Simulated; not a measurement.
**Molecular dynamics, with input and output: C$_{5}$H$_{8}$ (part 1 of 3)**

- system: C$_{5}$H$_{8}$
- method: UKS revPBE/def2-SVP

The geometry comes from this level: PBE0-D4/def2-TZVP. Figures and captions count atoms from 1; the log counts them from 0 in places.

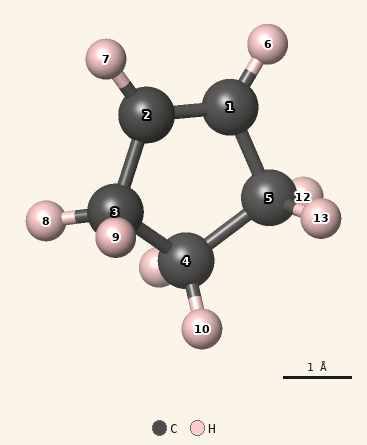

*The starting structure (ball-and-stick view, seen at a tilt; atoms are numbered from 1 in the order of the input).*

Key numbers:

| quantity | value |
| --- | --- |
| outcome | finished |
| mean temperature over the second half | 381 K |
| trajectory | 50 steps, 25 fs |
| ensemble | nve |
| temperature in the input | 700 K |
| time step | 0.5 fs |
| potential energy (last step) | −5309.0793 eV |
| SCF solution under orbital rotations (last step) | stable |
| largest force (length of the vector) (last step) | 3.817 eV/Å |
| dipole moment (last step) | 0.17 D |
| hardware | 4 threads of Intel Xeon @ 2.80GHz, 23 GiB of memory available, shared host |
| wall time | 70 s (CPU time 4.3 min) |
| peak memory | 0.19 GiB |

Notes:

So short a trajectory is not equilibrated.

The input:
```yaml
crystal:
  periodic: [false, false, false]
  atoms:
    - {symbol: C, position_ang: [-0.780956, 1.073748, 0.236069]}
    - {symbol: C, position_ang: [-0.723609, 0.099701, 1.136867]}
    - {symbol: C, position_ang: [0.258057, -0.966912, 0.746850]}
    - {symbol: C, position_ang: [0.546885, -0.646025, -0.729258]}
    - {symbol: C, position_ang: [0.152459, 0.828994, -0.913824]}
    - {symbol: H, position_ang: [-1.387725, 1.967667, 0.324778]}
    - {symbol: H, position_ang: [-1.276702, 0.081549, 2.069008]}
    - {symbol: H, position_ang: [-0.131179, -1.979344, 0.887005]}
    - {symbol: H, position_ang: [1.161633, -0.895602, 1.366424]}
    - {symbol: H, position_ang: [1.580415, -0.848782, -1.014267]}
    - {symbol: H, position_ang: [-0.092264, -1.267960, -1.361183]}
    - {symbol: H, position_ang: [-0.307544, 1.020887, -1.887342]}
    - {symbol: H, position_ang: [1.020929, 1.497278, -0.846227]}
basis:
  gaussian: {orbitals: def2-SVP}
magnetization: {spin_polarized: true, initial_magnetization: 0}
hamiltonian: {xc: {name: revPBE}}
md: {timestep: 0.5 fs, n_steps: 50, ensemble: nve, temperature: 700, initial_velocities: maxwell_boltzmann, seed: 199}
```

Command:
```bash
dft run in.yaml --threads 4 --pin off --events-out ev --progress --plain --max-ram 10444MiB
```

The program's output:
```
Functional definition: revPBE
  name "revPBE"
  cite "Zhang & Yang, Phys. Rev. Lett. 80, 890 (1998) doi:10.1103/PhysRevLett.80.890"
  cite "Perdew, Burke & Ernzerhof, Phys. Rev. Lett. 77, 3865 (1996) doi:10.1103/PhysRevLett.77.3865"
  parameter kappa = 1.245
  parameter beta = 0.06672455060314922
  exchange = pbe_x(kappa = kappa, mu = beta*pi^2/3)
  correlation = pbe_c(beta = beta)
1254 factors; their error is unknown
mean field evaluation 1: about -5298.5914 eV, gradient 4.5e1 eV
mean field evaluation 2: about -5282.1260 eV, gradient 7.3e1 eV
mean field evaluation 4: about -5309.6860 eV, gradient 1.4e0 eV
mean field evaluation 8: about -5309.6263 eV, gradient 4.7e-2 eV
mean field evaluation 16: about -5309.6264 eV, gradient 5.4e-5 eV
mean field -5309.62635515 eV, -195.1251695578 hartree, gradient 5.4e-5 eV, S^2 0.000000; 0 other end points of the search recorded, 0 dependent functions left out
the calculation of the forces begins
reference -5309.62639367 eV, -195.1251709735 hartree; 19, 19 occupied and 91, 91 virtual orbitals, 1254 factors
md step     0: t =     0.00 fs  T =   700.0 K  F+E_penalty+E_count = -5309.62635515 eV  E_kin = 0.995302 eV  conserved = -5308.63105316 eV  (30 SCF iters)
these checks for a lower state are left out or cut short: starts, cluster_reference, orbital_swaps, neighbouring_geometries, increment
1254 factors; their error is unknown
mean field -5309.62692405 eV, -195.1251904644 hartree, gradient 1.3e-5 eV, S^2 0.000000; 0 other end points of the search recorded, 0 dependent functions left out
the calculation of the forces begins
reference -5309.62696268 eV, -195.1251918842 hartree; 19, 19 occupied and 91, 91 virtual orbitals, 1254 factors
md step     1: t =     0.50 fs  T =   700.8 K  F+E_penalty+E_count = -5309.62692405 eV  E_kin = 0.996506 eV  conserved = -5308.63041774 eV  (33 SCF iters)
[... from here on the SCF iterations and repeated set-up lines of each step are left out, up to the last step ...]
md step     2: t =     1.00 fs  T =   661.5 K  F+E_penalty+E_count = -5309.56945529 eV  E_kin = 0.940515 eV  conserved = -5308.62894032 eV  (33 SCF iters)
md step     3: t =     1.50 fs  T =   596.3 K  F+E_penalty+E_count = -5309.47514717 eV  E_kin = 0.847859 eV  conserved = -5308.62728830 eV  (33 SCF iters)
md step     4: t =     2.00 fs  T =   522.5 K  F+E_penalty+E_count = -5309.36882106 eV  E_kin = 0.742861 eV  conserved = -5308.62596051 eV  (34 SCF iters)
md step     5: t =     2.50 fs  T =   454.2 K  F+E_penalty+E_count = -5309.27100174 eV  E_kin = 0.645825 eV  conserved = -5308.62517710 eV  (33 SCF iters)
md step     6: t =     3.00 fs  T =   400.4 K  F+E_penalty+E_count = -5309.19416897 eV  E_kin = 0.569277 eV  conserved = -5308.62489204 eV  (33 SCF iters)
md step     7: t =     3.50 fs  T =   364.4 K  F+E_penalty+E_count = -5309.14307265 eV  E_kin = 0.518143 eV  conserved = -5308.62492985 eV  (33 SCF iters)
md step     8: t =     4.00 fs  T =   346.0 K  F+E_penalty+E_count = -5309.11715664 eV  E_kin = 0.492005 eV  conserved = -5308.62515196 eV  (34 SCF iters)
md step     9: t =     4.50 fs  T =   342.6 K  F+E_penalty+E_count = -5309.11263574 eV  E_kin = 0.487095 eV  conserved = -5308.62554093 eV  (34 SCF iters)
md step    10: t =     5.00 fs  T =   349.4 K  F+E_penalty+E_count = -5309.12296407 eV  E_kin = 0.496805 eV  conserved = -5308.62615946 eV  (34 SCF iters)
md step    11: t =     5.50 fs  T =   359.5 K  F+E_penalty+E_count = -5309.13822290 eV  E_kin = 0.511186 eV  conserved = -5308.62703647 eV  (33 SCF iters)
md step    12: t =     6.00 fs  T =   363.6 K  F+E_penalty+E_count = -5309.14509356 eV  E_kin = 0.517055 eV  conserved = -5308.62803857 eV  (33 SCF iters)
md step    13: t =     6.50 fs  T =   352.0 K  F+E_penalty+E_count = -5309.12929370 eV  E_kin = 0.500508 eV  conserved = -5308.62878527 eV  (32 SCF iters)
md step    14: t =     7.00 fs  T =   318.5 K  F+E_penalty+E_count = -5309.08156773 eV  E_kin = 0.452859 eV  conserved = -5308.62870921 eV  (33 SCF iters)
md step    15: t =     7.50 fs  T =   266.2 K  F+E_penalty+E_count = -5309.00596526 eV  E_kin = 0.378565 eV  conserved = -5308.62739997 eV  (34 SCF iters)
md step    16: t =     8.00 fs  T =   210.9 K  F+E_penalty+E_count = -5308.92506395 eV  E_kin = 0.299900 eV  conserved = -5308.62516417 eV  (33 SCF iters)
md step    17: t =     8.50 fs  T =   176.5 K  F+E_penalty+E_count = -5308.87424511 eV  E_kin = 0.250994 eV  conserved = -5308.62325090 eV  (34 SCF iters)
md step    18: t =     9.00 fs  T =   182.6 K  F+E_penalty+E_count = -5308.88276101 eV  E_kin = 0.259701 eV  conserved = -5308.62306039 eV  (32 SCF iters)
md step    19: t =     9.50 fs  T =   231.1 K  F+E_penalty+E_count = -5308.95347836 eV  E_kin = 0.328647 eV  conserved = -5308.62483113 eV  (34 SCF iters)
md step    20: t =    10.00 fs  T =   303.9 K  F+E_penalty+E_count = -5309.05948432 eV  E_kin = 0.432088 eV  conserved = -5308.62739633 eV  (33 SCF iters)
md step    21: t =    10.50 fs  T =   373.9 K  F+E_penalty+E_count = -5309.16091045 eV  E_kin = 0.531603 eV  conserved = -5308.62930717 eV  (34 SCF iters)
md step    22: t =    11.00 fs  T =   419.6 K  F+E_penalty+E_count = -5309.22655766 eV  E_kin = 0.596681 eV  conserved = -5308.62987698 eV  (34 SCF iters)
md step    23: t =    11.50 fs  T =   433.1 K  F+E_penalty+E_count = -5309.24510149 eV  E_kin = 0.615833 eV  conserved = -5308.62926801 eV  (34 SCF iters)
md step    24: t =    12.00 fs  T =   418.9 K  F+E_penalty+E_count = -5309.22361471 eV  E_kin = 0.595566 eV  conserved = -5308.62804908 eV  (34 SCF iters)
md step    25: t =    12.50 fs  T =   388.6 K  F+E_penalty+E_count = -5309.17937738 eV  E_kin = 0.552583 eV  conserved = -5308.62679455 eV  (35 SCF iters)
md step    26: t =    13.00 fs  T =   355.3 K  F+E_penalty+E_count = -5309.13107380 eV  E_kin = 0.505197 eV  conserved = -5308.62587716 eV  (35 SCF iters)
md step    27: t =    13.50 fs  T =   328.7 K  F+E_penalty+E_count = -5309.09283021 eV  E_kin = 0.467427 eV  conserved = -5308.62540346 eV  (34 SCF iters)
md step    28: t =    14.00 fs  T =   314.4 K  F+E_penalty+E_count = -5309.07223615 eV  E_kin = 0.446962 eV  conserved = -5308.62527371 eV  (34 SCF iters)
md step    29: t =    14.50 fs  T =   313.8 K  F+E_penalty+E_count = -5309.07153416 eV  E_kin = 0.446205 eV  conserved = -5308.62532869 eV  (34 SCF iters)
md step    30: t =    15.00 fs  T =   326.6 K  F+E_penalty+E_count = -5309.08983893 eV  E_kin = 0.464349 eV  conserved = -5308.62548995 eV  (34 SCF iters)
md step    31: t =    15.50 fs  T =   350.6 K  F+E_penalty+E_count = -5309.12433910 eV  E_kin = 0.498539 eV  conserved = -5308.62580047 eV  (34 SCF iters)
md step    32: t =    16.00 fs  T =   382.2 K  F+E_penalty+E_count = -5309.16981450 eV  E_kin = 0.543448 eV  conserved = -5308.62636698 eV  (34 SCF iters)
md step    33: t =    16.50 fs  T =   415.0 K  F+E_penalty+E_count = -5309.21730853 eV  E_kin = 0.590066 eV  conserved = -5308.62724291 eV  (35 SCF iters)
md step    34: t =    17.00 fs  T =   439.8 K  F+E_penalty+E_count = -5309.25369336 eV  E_kin = 0.625394 eV  conserved = -5308.62829933 eV  (33 SCF iters)
md step    35: t =    17.50 fs  T =   446.5 K  F+E_penalty+E_count = -5309.26402483 eV  E_kin = 0.634889 eV  conserved = -5308.62913588 eV  (34 SCF iters)
md step    36: t =    18.00 fs  T =   428.1 K  F+E_penalty+E_count = -5309.23784401 eV  E_kin = 0.608705 eV  conserved = -5308.62913889 eV  (33 SCF iters)
md step    37: t =    18.50 fs  T =   387.0 K  F+E_penalty+E_count = -5309.17812638 eV  E_kin = 0.550271 eV  conserved = -5308.62785492 eV  (32 SCF iters)
md step    38: t =    19.00 fs  T =   338.6 K  F+E_penalty+E_count = -5309.10706998 eV  E_kin = 0.481460 eV  conserved = -5308.62560950 eV  (33 SCF iters)
md step    39: t =    19.50 fs  T =   306.9 K  F+E_penalty+E_count = -5309.06007514 eV  E_kin = 0.436345 eV  conserved = -5308.62373054 eV  (33 SCF iters)
md step    40: t =    20.00 fs  T =   311.0 K  F+E_penalty+E_count = -5309.06578486 eV  E_kin = 0.442145 eV  conserved = -5308.62363970 eV  (33 SCF iters)
md step    41: t =    20.50 fs  T =   351.8 K  F+E_penalty+E_count = -5309.12564167 eV  E_kin = 0.500174 eV  conserved = -5308.62546807 eV  (33 SCF iters)
md step    42: t =    21.00 fs  T =   410.8 K  F+E_penalty+E_count = -5309.21201689 eV  E_kin = 0.584085 eV  conserved = -5308.62793184 eV  (33 SCF iters)
md step    43: t =    21.50 fs  T =   462.1 K  F+E_penalty+E_count = -5309.28667487 eV  E_kin = 0.657088 eV  conserved = -5308.62958723 eV  (33 SCF iters)
md step    44: t =    22.00 fs  T =   487.0 K  F+E_penalty+E_count = -5309.32235816 eV  E_kin = 0.692510 eV  conserved = -5308.62984844 eV  (33 SCF iters)
md step    45: t =    22.50 fs  T =   480.7 K  F+E_penalty+E_count = -5309.31250827 eV  E_kin = 0.683516 eV  conserved = -5308.62899270 eV  (33 SCF iters)
md step    46: t =    23.00 fs  T =   450.4 K  F+E_penalty+E_count = -5309.26801589 eV  E_kin = 0.640346 eV  conserved = -5308.62766990 eV  (33 SCF iters)
md step    47: t =    23.50 fs  T =   408.8 K  F+E_penalty+E_count = -5309.20776872 eV  E_kin = 0.581297 eV  conserved = -5308.62647209 eV  (33 SCF iters)
md step    48: t =    24.00 fs  T =   368.4 K  F+E_penalty+E_count = -5309.14957781 eV  E_kin = 0.523863 eV  conserved = -5308.62571435 eV  (34 SCF iters)
md step    49: t =    24.50 fs  T =   337.4 K  F+E_penalty+E_count = -5309.10507731 eV  E_kin = 0.479672 eV  conserved = -5308.62540554 eV  (33 SCF iters)
these checks for a lower state are left out or cut short: starts, cluster_reference, orbital_swaps, neighbouring_geometries, increment
1254 factors; their error is unknown
mean field -5309.07921170 eV, -195.1050624067 hartree, gradient 1.8e-5 eV, S^2 0.000000; 0 other end points of the search recorded, 0 dependent functions left out
the calculation of the forces begins
reference -5309.07925047 eV, -195.1050638318 hartree; 19, 19 occupied and 91, 91 virtual orbitals, 1254 factors
1254 factors; their error is unknown
mean field evaluation 416: about -5309.0792 eV, gradient 7.1e-3 eV
mean field -5309.07921170 eV, -195.1050624067 hartree, gradient 2.4e-5 eV, S^2 0.000000; 1 other end points of the search recorded, 0 dependent functions left out
the calculation of the forces begins
reference -5309.07925047 eV, -195.1050638317 hartree; 19, 19 occupied and 91, 91 virtual orbitals, 1254 factors
md step    50: t =    25.00 fs  T =   319.2 K  F+E_penalty+E_count = -5309.07921170 eV  E_kin = 0.453839 eV  conserved = -5308.62537234 eV  (32 SCF iters)
```

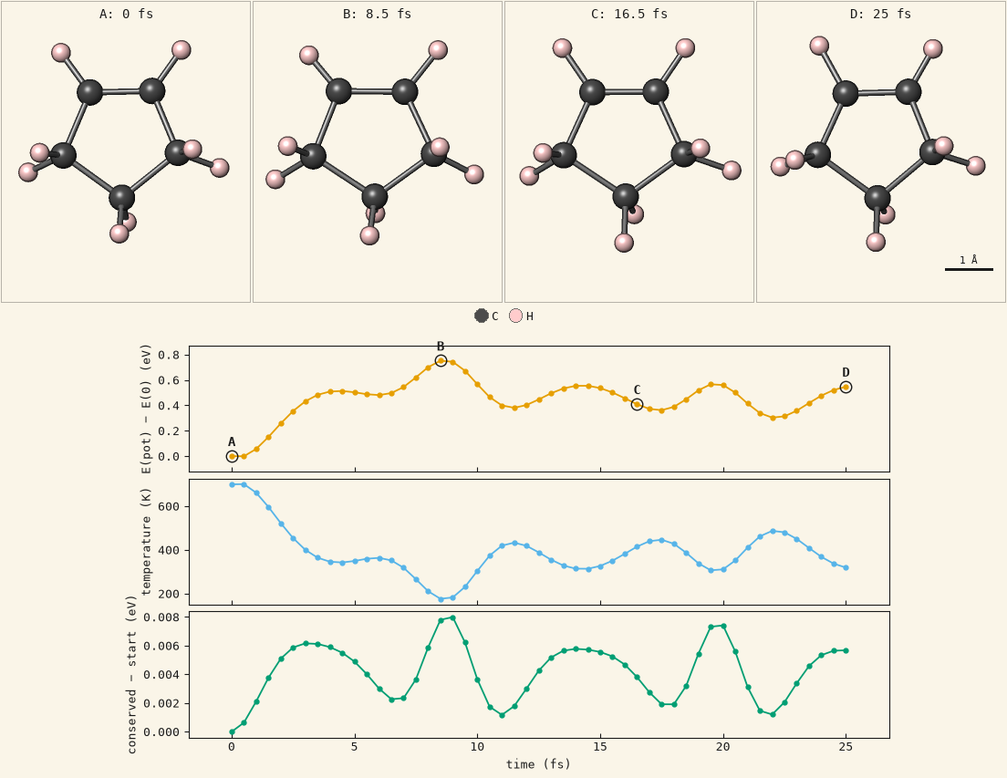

*Frames of the molecular dynamics (ball-and-stick, seen at a tilt) above the curves, on which the letters mark them.*

The trajectory kept here has 51 frames over 25 fs. The temperature starts at 700 K, ranges from 177 to 701 K and averages 381 K over the second half. The potential energy ends 0.547 eV above its first value. The conserved quantity stays within 0.008 eV. After an unweighted best fit of the last frame on the first, the root-mean-square displacement is 0.13 Å.

```
Total energy: -5309.07925047 eV, -195.1050638317 hartree
Atom 0 at    -0.823183     1.056034     0.199534 Å, force     1.009941    -0.274775     0.238414 eV/Å
Atom 1 at    -0.722899     0.087403     1.112456 Å, force    -1.670455     0.602527     3.378637 eV/Å
Atom 2 at     0.315245    -0.943487     0.782751 Å, force    -0.580223    -1.417949    -0.567078 eV/Å
Atom 3 at     0.491838    -0.673003    -0.756130 Å, force     2.273918     0.218852     0.067838 eV/Å
Atom 4 at     0.211307     0.856926    -0.874719 Å, force    -1.227641    -0.042924    -1.373493 eV/Å
Atom 5 at    -1.443311     1.905723     0.384493 Å, force    -0.739037     1.054288    -0.309790 eV/Å
Atom 6 at    -1.436031     0.179644     2.099712 Å, force     1.830931    -0.709679    -2.026997 eV/Å
Atom 7 at    -0.155742    -1.939166     1.019561 Å, force     0.550947     0.057040    -0.311812 eV/Å
Atom 8 at     1.316863    -0.948821     1.286088 Å, force    -0.420109     0.452094     0.284263 eV/Å
Atom 9 at     1.557844    -0.980430    -1.176624 Å, force    -1.803539     0.415822     0.677406 eV/Å
Atom 10 at    -0.289023    -1.168798    -1.339228 Å, force    -0.221433    -0.487948    -0.190459 eV/Å
Atom 11 at    -0.302323     1.074153    -1.864223 Å, force     0.880852     0.124802     0.318888 eV/Å
Atom 12 at     1.087257     1.520494    -0.718914 Å, force     0.115847     0.007850    -0.185816 eV/Å
Dipole moment:     0.032263     0.008077    -0.009661 e Å
```

Trajectory as extended XYZ (Å, eV, eV/Å), 35 of the 51 frames kept, from step=0 to step=50:
```
13
Properties=species:S:1:pos:R:3:forces:R:3 step=0 time_fs=0.0 energy=-5309.62636 temperature=700.0
C    -0.7810    1.0737    0.2361   -0.0621   0.6354  -0.5802
C    -0.7236    0.0997    1.1369    0.0118  -0.6303   0.5891
C     0.2581   -0.9669    0.7469   -0.0541   0.0157  -0.0720
C     0.5469   -0.6460   -0.7293    0.0481   0.0577   0.0591
C     0.1525    0.8290   -0.9138   -0.0491  -0.0769   0.0125
H    -1.3877    1.9677    0.3248   -0.3526   0.5282   0.0473
H    -1.2767    0.0815    2.0690   -0.3207  -0.0153   0.5500
H    -0.1312   -1.9793    0.8870   -0.1734  -0.5657   0.1183
H     1.1616   -0.8956    1.3664    0.4764   0.0018   0.3544
H     1.5804   -0.8488   -1.0143    0.5480  -0.1409  -0.1871
H    -0.0923   -1.2680   -1.3612   -0.3107  -0.3420  -0.3502
H    -0.3075    1.0209   -1.8873   -0.2154   0.1498  -0.5434
H     1.0209    1.4973   -0.8462    0.4538   0.3826   0.0024
13
Properties=species:S:1:pos:R:3:forces:R:3 step=1 time_fs=0.5 energy=-5309.62692 temperature=700.8
C    -0.7814    1.0744    0.2342    0.2010   0.0478  -0.5191
C    -0.7223    0.0983    1.1387   -0.5238  -0.5708   1.2470
C     0.2570   -0.9691    0.7462    0.1153  -0.0300   0.1547
C     0.5441   -0.6430   -0.7287    0.7682  -0.0812   0.0140
C     0.1538    0.8336   -0.9187   -0.1230  -0.2476   0.0362
H    -1.3828    1.9547    0.3140   -0.6698   0.9993   0.1286
H    -1.2838    0.0739    2.1017    0.1841   0.0468  -0.3647
H    -0.1135   -1.9930    0.8897   -0.2083  -0.3953   0.0707
H     1.1543   -0.8952    1.3843    0.3961   0.0184   0.1921
H     1.5961   -0.8600   -1.0183   -0.1279  -0.0074  -0.0474
H    -0.1048   -1.2658   -1.3431   -0.3439  -0.3983  -0.4848
H    -0.3058    1.0120   -1.9016   -0.0914   0.2014  -0.3349
H     1.0270    1.4926   -0.8293    0.4232   0.4169  -0.0925
```
